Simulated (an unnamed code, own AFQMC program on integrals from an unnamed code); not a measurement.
# BGe (doublet): AFQMC on the coupled-cluster ladder at distance Ge1–B2 = 6.736 Å, 6-31G

How near does AFQMC come to the top of the ladder for BGe (doublet)?

The runs use the unnamed code, Gaussian basis, and an in-house AFQMC program on its integrals; all values are calculated; 6-31G, frozen cores.

Plan: Full CI; PBE (unrestricted); r2SCAN (unrestricted); PBE0 (unrestricted); B3LYP (unrestricted); CCSD(T) on UHF; wB97M-V (unrestricted); Full CI; B2PLYP (unrestricted); Full CI (quartet); CCSDT(Q) on UHF; CCSDTQ on UHF; Phaseless AFQMC, CISD trial on UHF; Phaseless AFQMC, single-determinant trial on UHF; Phaseless AFQMC, CISD trial on UHF; Free-projection AFQMC, CISD trial on UHF; Full CI in the symmetry of the determinant; Full CI; CCSDTQ on ROHF; Phaseless AFQMC, CISD trial on ROHF; Phaseless AFQMC, single-determinant trial on ROHF; Phaseless AFQMC, CISD trial on ROHF.

13 further runs of the same task are left out: 2 for a known fault of the program, 11 that didn't finish.

## 1. What is computed

The geometry derives from a PBE0/def2-TZVP stationary point (not a proven minimum). One bond is set to the value named and the two fragments are kept rigid. No spin-orbit coupling is included. The filled d shell of Ge may be among the frozen orbitals whatever the setting's name suggests; the logs give the count.

2 atoms, charge 0, spin multiplicity 2.

Atoms are counted from 1 here; the program's logs count them from 0.

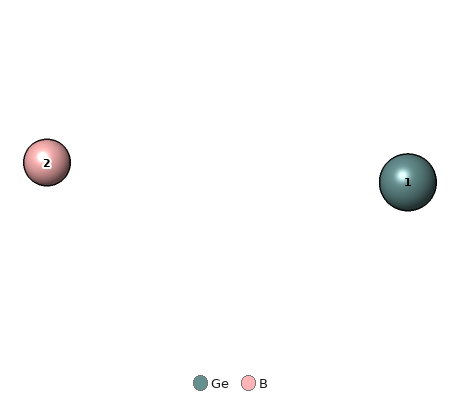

The structure; germanium teal, boron pink; atoms are numbered from 1 in the order of the file.

Geometry (Å):

```xyz
2
BGe
Ge    0.0000    0.0000    0.0000
B     0.0000    0.0000    6.7360
```

## 2. Full CI

in.yaml

```yaml
crystal:
  periodic: [false, false, false]
  atoms:
    - {symbol: Ge, position_ang: [0.000000, 0.000000, 0.000000]}
    - {symbol: B, position_ang: [0.000000, 0.000000, 6.736000]}
basis:
  gaussian: {orbitals: 6-31G}
magnetization: {spin_polarized: false, initial_magnetization: 1}
correlation: {method: fci, electrons: outside_noble_gas}
```

Launch:

```
dft run in.yaml --threads 1 --pin off --events-out ev --progress --plain --max-ram 16896MiB --backend cuda --devices 0, --max-vram 18GiB
```

Output (excerpt; [...] marks lines left out):

```text
Functional definition: HF
  name "HF"
  cite "Fock, Z. Phys. 61, 126 (1930) doi:10.1007/BF01340294"
  parent pbe
[...]
580 factors; integrals over basis functions are off by at most 5.4e-8 eV
[...]
mean field -57128.98020267 eV, -2099.4512990345 hartree, gradient 7.3e-7 eV, S^2 0.750000; 20 other end points of the search recorded, 0 dependent functions left out
[...]
determinant -57128.98020267 eV, -2099.4512990345 hartree, with singles and doubles -57131.17042366 eV, -2099.5317881715 hartree
determinant -57128.98008396 eV, -2099.4512946719 hartree, with singles and doubles -57131.17108171 eV, -2099.5318123542 hartree
[...]
determinant -57126.30302477 eV, -2099.3529145615 hartree, with singles and doubles -57132.35178534 eV, -2099.5752024122 hartree
unrestricted determinant -57130.02525725 eV, -2099.4897040820 hartree, S^2 1.7507
15 core orbitals not correlated: weight in the atoms' cores, before any rotation towards them, 1.000 or more for the frozen orbitals, at most 0.000 for the correlated occupied ones
reference -57128.98020267 eV, -2099.4512990345 hartree; 4, 3 occupied and 19, 20 virtual orbitals, 580 factors
state -57132.36951873 eV, -2099.5758541024 hartree
15 core orbitals not correlated: weight in the atoms' cores, before any rotation towards them, 1.000 or more for the frozen orbitals, at most 0.000 for the correlated occupied ones
state -57132.37225927 eV, -2099.5759548155 hartree
Total energy: -57132.37225927 eV, -2099.5759548155 hartree
```

Run time: 1.8 min. Hardware: 1 × NVIDIA H100 80GB HBM3 with 1 thread of AMD EPYC 7R13 (Zen 3), shared host; peak host memory 1.6 GiB.

From the report: 3,919,700 determinants, symmetry A2.

## 3. PBE (unrestricted)

in.yaml

```yaml
crystal:
  periodic: [false, false, false]
  atoms:
    - {symbol: Ge, position_ang: [0.000000, 0.000000, 0.000000]}
    - {symbol: B, position_ang: [0.000000, 0.000000, 6.736000]}
basis:
  gaussian: {orbitals: 6-31G}
magnetization: {spin_polarized: true, initial_magnetization: 1}
hamiltonian: {xc: {name: PBE}}
output: {orbitals: {seedname: orbitals}}
```

Launch:

```
dft run in.yaml --threads 1 --pin off --events-out ev --progress --plain --max-ram 5632MiB --backend cpu
```

Output (excerpt; [...] marks lines left out):

```text
Functional definition: PBE
  name "PBE"
  cite "Perdew, Burke & Ernzerhof, Phys. Rev. Lett. 77, 3865 (1996) doi:10.1103/PhysRevLett.77.3865"
  parent pbe
[...]
376 factors; integrals over basis functions are off by at most 6.2e-4 eV
[...]
mean field -57166.98777522 eV, -2100.8480515633 hartree, gradient 1.6e-6 eV, S^2 1.750216; 18 other end points of the search recorded, 0 dependent functions left out
reference -57166.98781395 eV, -2100.8480529867 hartree; 19, 18 occupied and 19, 20 virtual orbitals, 376 factors
Total energy: -57166.98781395 eV, -2100.8480529867 hartree
```

Run time: 12 s. Hardware: 1 thread of AMD EPYC 7R13 (Zen 3), shared host; peak memory 1.6 GiB.

From the report: ⟨S²⟩ of the determinant 1.750 (pure doublet: 0.75). The determinant is far from a pure spin state, so its energy mixes those of several spin states (harmless only where they are near-degenerate, as at dissociation).

## 4. r2SCAN (unrestricted)

in.yaml: that of step 3 with these lines changed.

```diff
@@ -8,3 +8,2 @@
 magnetization: {spin_polarized: true, initial_magnetization: 1}
-hamiltonian: {xc: {name: PBE}}
-output: {orbitals: {seedname: orbitals}}
+hamiltonian: {xc: {name: r2SCAN}}
```

The command is unchanged.

Output (excerpt; [...] marks lines left out):

```text
Functional definition: r2SCAN
  name "r2SCAN"
  cite "Furness, Kaplan, Ning, Perdew & Sun, J. Phys. Chem. Lett. 11, 8208 (2020) doi:10.1021/acs.jpclett.0c02405"
  cite "Furness, Kaplan, Ning, Perdew & Sun, J. Phys. Chem. Lett. 11, 9248 (2020) doi:10.1021/acs.jpclett.0c03077"
  parent r2scan
[...]
376 factors; integrals over basis functions are off by at most 6.2e-4 eV
[...]
mean field -57175.70215622 eV, -2101.1682991584 hartree, gradient 1.3e-6 eV, S^2 1.750596; 16 other end points of the search recorded, 0 dependent functions left out
reference -57175.70217111 eV, -2101.1682997056 hartree; 19, 18 occupied and 19, 20 virtual orbitals, 376 factors
Total energy: -57175.70217111 eV, -2101.1682997056 hartree
```

Run time: 33 s. Hardware: 1 thread of AMD EPYC 7R13 (Zen 3), shared host; peak memory 1.6 GiB.

From the report: ⟨S²⟩ of the determinant 1.751 (pure doublet: 0.75). The determinant is far from a pure spin state, so its energy mixes those of several spin states (harmless only where they are near-degenerate, as at dissociation).

## 5. PBE0 (unrestricted)

in.yaml: that of step 4 with these lines changed.

```diff
@@ -8,2 +8,3 @@
 magnetization: {spin_polarized: true, initial_magnetization: 1}
-hamiltonian: {xc: {name: r2SCAN}}
+hamiltonian: {xc: {name: PBE0}}
+output: {orbitals: {seedname: orbitals}}
```

Launched as before.

Output (excerpt; [...] marks lines left out):

```text
Functional definition: PBE0
  name "PBE0"
  cite "Adamo & Barone, J. Chem. Phys. 110, 6158 (1999) doi:10.1063/1.478522"
  cite "Perdew, Burke & Ernzerhof, Phys. Rev. Lett. 77, 3865 (1996) doi:10.1103/PhysRevLett.77.3865"
  parent pbe
[...]
376 factors; integrals over basis functions are off by at most 6.2e-4 eV
[...]
mean field -57168.90132943 eV, -2100.9183733833 hartree, gradient 9.0e-7 eV, S^2 1.750274; 6 other end points of the search recorded, 0 dependent functions left out
reference -57168.90135870 eV, -2100.9183744590 hartree; 19, 18 occupied and 19, 20 virtual orbitals, 376 factors
Total energy: -57168.90135870 eV, -2100.9183744590 hartree
```

Run time: 6.5 s. Hardware: 1 thread of AMD EPYC 7R13 (Zen 3), shared host; peak memory 1.6 GiB.

From the report: ⟨S²⟩ of the determinant 1.750 (pure doublet: 0.75). The determinant is far from a pure spin state, so its energy mixes those of several spin states (harmless only where they are near-degenerate, as at dissociation).

## 6. B3LYP (unrestricted)

in.yaml: that of step 5 with these lines changed.

```diff
@@ -8,3 +8,2 @@
 magnetization: {spin_polarized: true, initial_magnetization: 1}
-hamiltonian: {xc: {name: PBE0}}
-output: {orbitals: {seedname: orbitals}}
+hamiltonian: {xc: {name: B3LYP}}
```

Launched as before.

Output (excerpt; [...] marks lines left out):

```text
Functional definition: B3LYP
  name "B3LYP"
  cite "Stephens, Devlin, Chabalowski & Frisch, J. Phys. Chem. 98, 11623 (1994) doi:10.1021/j100096a001"
  cite "Becke, Phys. Rev. A 38, 3098 (1988) doi:10.1103/PhysRevA.38.3098"
  cite "Lee, Yang & Parr, Phys. Rev. B 37, 785 (1988) doi:10.1103/PhysRevB.37.785"
  cite "Vosko, Wilk & Nusair, Can. J. Phys. 58, 1200 (1980) doi:10.1139/p80-159"
[...]
376 factors; integrals over basis functions are off by at most 6.2e-4 eV
[...]
mean field -57178.46729506 eV, -2101.2699161363 hartree, gradient 7.6e-6 eV, S^2 1.750306; 9 other end points of the search recorded, 0 dependent functions left out
reference -57178.46753688 eV, -2101.2699250229 hartree; 19, 18 occupied and 19, 20 virtual orbitals, 376 factors
Total energy: -57178.46753688 eV, -2101.2699250229 hartree
```

Run time: 7.5 s. Hardware: 1 thread of AMD EPYC 7R13 (Zen 3), shared host; peak memory 1.6 GiB.

From the report: ⟨S²⟩ of the determinant 1.750 (pure doublet: 0.75). The determinant is far from a pure spin state, so its energy mixes those of several spin states (harmless only where they are near-degenerate, as at dissociation).

## 7. CCSD(T) on UHF

in.yaml: that of step 6 with these lines changed.

```diff
@@ -8,2 +8,2 @@
 magnetization: {spin_polarized: true, initial_magnetization: 1}
-hamiltonian: {xc: {name: B3LYP}}
+correlation: {method: ccsd_t, electrons: outside_noble_gas, hamiltonian_folder: ham}
```

Launch:

```
dft run in.yaml --threads 1 --pin off --events-out ev --progress --plain --max-ram 16896MiB --backend cuda --devices 0, --max-vram 18GiB
```

Output (excerpt; [...] marks lines left out):

```text
Functional definition: HF
  name "HF"
  cite "Fock, Z. Phys. 61, 126 (1930) doi:10.1007/BF01340294"
  parent pbe
[...]
376 factors; integrals over basis functions are off by at most 6.2e-4 eV
[...]
mean field -57130.54713346 eV, -2099.5088826788 hartree, gradient 7.4e-10 eV, S^2 1.750818; 45 other end points of the search recorded, 0 dependent functions left out
[...]
15 core orbitals not correlated: weight in the atoms' cores, before any rotation towards them, 1.000 or more for the frozen orbitals, at most 0.000 for the correlated occupied ones
reference -57130.54713346 eV, -2099.5088826788 hartree; 4, 3 occupied and 19, 20 virtual orbitals, 376 factors
second order -1.07695641 eV of doubles, -0.00000000 eV of singles
cycle   1  -1.80920174 eV  change   -1.0e-6 eV  update   4.1e-6
perturbative correction -0.01258370 eV, -0.0004624423 hartree
Total energy: -57132.36891889 eV, -2099.5758320585 hartree
```

Wall time 65 s (1 × NVIDIA H100 80GB HBM3 with 1 thread of AMD EPYC 7R13 (Zen 3), shared host); peak host memory 1.6 GiB.

From the report: ⟨S²⟩ of the determinant 1.751 (pure doublet: 0.75); correlation -1.8218 eV; T1 0.006; largest double amplitude 0.15. The determinant is far from a pure spin state, so its energy mixes those of several spin states (harmless only where they are near-degenerate, as at dissociation).

This run also writes the integrals to the folder ham.

## 8. wB97M-V (unrestricted)

in.yaml: that of step 7 with these lines changed.

```diff
@@ -8,2 +8,3 @@
 magnetization: {spin_polarized: true, initial_magnetization: 1}
-correlation: {method: ccsd_t, electrons: outside_noble_gas, hamiltonian_folder: ham}
+hamiltonian: {xc: {name: wB97M-V}}
+output: {orbitals: {seedname: orbitals}}
```

Launch:

```
dft run in.yaml --threads 1 --pin off --events-out ev --progress --plain --max-ram 5632MiB --backend cpu
```

Output (excerpt; [...] marks lines left out):

```text
Functional definition: wB97M-V
  name "wB97M-V"
  cite "Mardirossian & Head-Gordon, J. Chem. Phys. 144, 214110 (2016) doi:10.1063/1.4952647"
  cite "Becke, J. Chem. Phys. 107, 8554 (1997) doi:10.1063/1.475007"
  cite "Vydrov & Van Voorhis, J. Chem. Phys. 133, 244103 (2010) doi:10.1063/1.3521275"
  # Of w^i u^j: cxij and so on, Table III.
[...]
  gx(w, u) = 1 - cx + cx01*u + cx10*w
[...]
376 factors; integrals over basis functions are off by at most 6.2e-4 eV
103 factors; integrals over basis functions are off by at most 3.7e-5 eV
[...]
mean field -57173.79737008 eV, -2101.0982995585 hartree, gradient 1.3e-6 eV, S^2 1.750339; 6 other end points of the search recorded, 0 dependent functions left out
reference -57173.79741029 eV, -2101.0983010365 hartree; 19, 18 occupied and 19, 20 virtual orbitals, 376 factors
Total energy: -57173.79741029 eV, -2101.0983010365 hartree
```

Run time: 39 s. Hardware: 1 thread of AMD EPYC 7R13 (Zen 3), shared host; peak memory 1.6 GiB.

From the report: ⟨S²⟩ of the determinant 1.750 (pure doublet: 0.75). The determinant is far from a pure spin state, so its energy mixes those of several spin states (harmless only where they are near-degenerate, as at dissociation).

## 9. Full CI

in.yaml

```yaml
hamiltonian:
  integrals:
    folder: ../ham
correlation: {method: fci}
```

Launch:

```
dft run in.yaml --threads 1 --pin off --events-out ev --progress --plain --max-ram 16896MiB --backend cuda --devices 0, --max-vram 18GiB
```

Output:

```text
Functional definition: HF
  name "HF"
  cite "Fock, Z. Phys. 61, 126 (1930) doi:10.1007/BF01340294"
  parent pbe
  exchange = exact_x
  correlation = 0
reference -57130.54713346 eV, -2099.5088826788 hartree; 4, 3 occupied and 19, 20 virtual orbitals, 376 factors
state -57132.37562361 eV, -2099.5760784524 hartree
Total energy: -57132.37562361 eV, -2099.5760784524 hartree
```

Run time: 44 s. Hardware: 1 × NVIDIA H100 80GB HBM3 with 1 thread of AMD EPYC 7R13 (Zen 3), shared host; peak host memory 1.6 GiB.

From the report: 3,919,700 determinants.

## 10. B2PLYP (unrestricted)

in.yaml

```yaml
crystal:
  periodic: [false, false, false]
  atoms:
    - {symbol: Ge, position_ang: [0.000000, 0.000000, 0.000000]}
    - {symbol: B, position_ang: [0.000000, 0.000000, 6.736000]}
basis:
  gaussian: {orbitals: 6-31G}
magnetization: {spin_polarized: true, initial_magnetization: 1}
hamiltonian: {xc: {name: B2PLYP}}
correlation: {electrons: outside_noble_gas}
```

Launch:

```
dft run in.yaml --threads 1 --pin off --events-out ev --progress --plain --max-ram 5632MiB --backend cpu
```

Output (excerpt; [...] marks lines left out):

```text
Functional definition: B2PLYP
  name "B2PLYP"
  cite "Grimme, J. Chem. Phys. 124, 034108 (2006) doi:10.1063/1.2148954"
  cite "Becke, Phys. Rev. A 38, 3098 (1988) doi:10.1103/PhysRevA.38.3098"
  cite "Lee, Yang & Parr, Phys. Rev. B 37, 785 (1988) doi:10.1103/PhysRevB.37.785"
[...]
376 factors; integrals over basis functions are off by at most 6.2e-4 eV
[...]
mean field -57164.58882845 eV, -2100.7598918954 hartree, gradient 7.7e-10 eV, S^2 1.750430; 10 other end points of the search recorded, 0 dependent functions left out
15 core orbitals not correlated: weight in the atoms' cores, before any rotation towards them, 1.000 or more for the frozen orbitals, at most 0.000 for the correlated occupied ones
reference -57164.58898160 eV, -2100.7598975237 hartree; 4, 3 occupied and 19, 20 virtual orbitals, 376 factors
second order -1.42295993 eV of doubles, -0.00000000 eV of singles
Total energy: -57164.97318078 eV, -2100.7740165832 hartree
```

It took 11 s on 1 thread of AMD EPYC 7R13 (Zen 3), shared host; peak memory 1.6 GiB.

From the report: ⟨S²⟩ of the determinant 1.750 (pure doublet: 0.75). The determinant is far from a pure spin state, so its energy mixes those of several spin states (harmless only where they are near-degenerate, as at dissociation).

## 11. Full CI (quartet)

in.yaml

```yaml
crystal:
  periodic: [false, false, false]
  atoms:
    - {symbol: Ge, position_ang: [0.000000, 0.000000, 0.000000]}
    - {symbol: B, position_ang: [0.000000, 0.000000, 6.736000]}
basis:
  gaussian: {orbitals: 6-31G}
magnetization: {spin_polarized: false, initial_magnetization: 3}
correlation: {method: fci, electrons: outside_noble_gas}
```

Launch:

```
dft run in.yaml --threads 1 --pin off --events-out ev --progress --plain --max-ram 16896MiB --backend cuda --devices 0, --max-vram 18GiB
```

Output (excerpt; [...] marks lines left out):

```text
Functional definition: HF
  name "HF"
  cite "Fock, Z. Phys. 61, 126 (1930) doi:10.1007/BF01340294"
  parent pbe
[...]
580 factors; integrals over basis functions are off by at most 5.4e-8 eV
[...]
mean field -57130.53286016 eV, -2099.5083581450 hartree, gradient 4.0e-6 eV, S^2 3.750000; 23 other end points of the search recorded, 0 dependent functions left out
[...]
determinant -57130.52629127 eV, -2099.5081167426 hartree, with singles and doubles -57132.34861216 eV, -2099.5750858003 hartree
15 core orbitals not correlated: weight in the atoms' cores, before any rotation towards them, 1.000 or more for the frozen orbitals, at most 0.000 for the correlated occupied ones
reference -57130.53286016 eV, -2099.5083581450 hartree; 5, 2 occupied and 18, 21 virtual orbitals, 580 factors
state -57132.37449330 eV, -2099.5760369145 hartree
Total energy: -57132.37449330 eV, -2099.5760369145 hartree
```

Run time: 49 s. Hardware: 1 × NVIDIA H100 80GB HBM3 with 1 thread of AMD EPYC 7R13 (Zen 3), shared host; peak host memory 1.6 GiB.

From the report: 2,136,974 determinants, symmetry A2.

## 12. CCSDT(Q) on UHF

in.yaml

```yaml
crystal:
  periodic: [false, false, false]
  atoms:
    - {symbol: Ge, position_ang: [0.000000, 0.000000, 0.000000]}
    - {symbol: B, position_ang: [0.000000, 0.000000, 6.736000]}
basis:
  gaussian: {orbitals: 6-31G}
magnetization: {spin_polarized: true, initial_magnetization: 1}
correlation: {method: ccsdt_q, electrons: outside_noble_gas}
```

Same command.

Output (excerpt; [...] marks lines left out):

```text
Functional definition: HF
  name "HF"
  cite "Fock, Z. Phys. 61, 126 (1930) doi:10.1007/BF01340294"
  parent pbe
[...]
580 factors; integrals over basis functions are off by at most 5.4e-8 eV
[...]
mean field -57130.54714359 eV, -2099.5088830514 hartree, gradient 7.2e-10 eV, S^2 1.750818; 47 other end points of the search recorded, 0 dependent functions left out
[...]
reference -57130.54714359 eV, -2099.5088830514 hartree; 4, 3 occupied and 19, 20 virtual orbitals, 580 factors
second order -1.07701899 eV of doubles, -0.00000000 eV of singles
cycle   1  -1.48440543 eV  change   -4.1e-1 eV  update   7.2e-2
[...]
cycle  65  -1.82775622 eV  change   3.3e-10 eV  update   7.9e-7
perturbative correction -0.00011155 eV, -0.0000040994 hartree
Total energy: -57132.37501137 eV, -2099.5760559531 hartree
```

It took 57 s on 1 × NVIDIA H100 80GB HBM3 with 1 thread of AMD EPYC 7R13 (Zen 3), shared host; peak host memory 1.6 GiB.

From the report: ⟨S²⟩ of the determinant 1.751 (pure doublet: 0.75); correlation -1.8279 eV; T1 0.006; largest double amplitude 0.15. The determinant is far from a pure spin state, so its energy mixes those of several spin states (harmless only where they are near-degenerate, as at dissociation).

[end of part 1 of 3]
